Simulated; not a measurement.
# Single-point calculation, with input and output: SiH4

- system: SiH4
- method: RKS revPBE-D4/def2-TZVPPD

The geometry comes from this level: PBE0-D4/def2-TZVP.

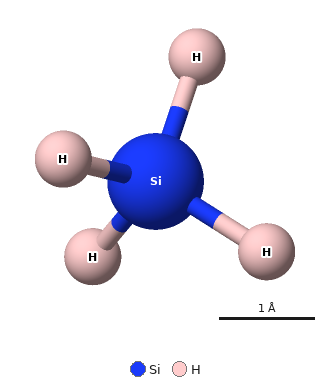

Figure 1. The structure as given in the input (ball-and-stick view, seen at an oblique angle). Bond lengths as drawn: H–Si 1.48 to 1.49 Å.

### Input file
```yaml
crystal:
  periodic: [false, false, false]
  atoms:
    - {symbol: Si, position_ang: [-0.057381, 0.091144, -1.436823]}
    - {symbol: H, position_ang: [1.178041, 0.466794, -0.704032]}
    - {symbol: H, position_ang: [0.165779, 0.303370, -2.892247]}
    - {symbol: H, position_ang: [-1.187307, 0.943233, -0.991369]}
    - {symbol: H, position_ang: [-0.371014, -1.339165, -1.198526]}
basis:
  gaussian: {orbitals: "def2-TZVPPD.json"}
hamiltonian: {xc: {name: revPBE}, dispersion: d4}
```

Run on 4 threads of Intel Xeon, 31 GiB of memory available, shared host.

Launch command:
```bash
dft run in.yaml --threads 4 --pin off --events-out ev --progress --plain --max-ram 9574MiB
```

### What the program printed
```
Functional definition: revPBE
  name "revPBE"
  cite "Zhang & Yang, Phys. Rev. Lett. 80, 890 (1998) doi:10.1103/PhysRevLett.80.890"
  cite "Perdew, Burke & Ernzerhof, Phys. Rev. Lett. 77, 3865 (1996) doi:10.1103/PhysRevLett.77.3865"
  parameter kappa = 1.245
  parameter beta = 0.06672455060314922
  exchange = pbe_x(kappa = kappa, mu = beta*pi^2/3)
  correlation = pbe_c(beta = beta)
541 factors; their error is unknown
mean field evaluation 1: about -7940.1959 eV, gradient 1.4e1 eV
mean field evaluation 2: about -7940.7845 eV, gradient 7.2e0 eV
mean field evaluation 4: about -7940.9896 eV, gradient 1.3e-1 eV
mean field evaluation 8: about -7940.9755 eV, gradient 2.7e-1 eV
mean field -7940.97561814 eV, -291.8254713802 hartree, gradient 8.5e-5 eV, S^2 0.000000; 0 other end points of the search recorded, 0 dependent functions left out
reference -7940.97566169 eV, -291.8254729805 hartree; 9, 9 occupied and 107, 107 virtual orbitals, 541 factors
Total energy: -7941.13003630 eV, -291.8311461426 hartree
```

### Results in brief

- outcome: converged
- total energy: −7941.1300 eV
- mean-field energy: −7940.9757 eV
- dispersion energy: −0.1544 eV
- SCF solution under orbital rotations: stable
- peak memory: 0.42 GiB

The revPBE-D4/def2-TZVPPD run behind this (5 atoms in its input) took 0.25 s (wall time) on 4 threads of Intel Xeon 6975P-C. The machine was shared, and the program was a development build.
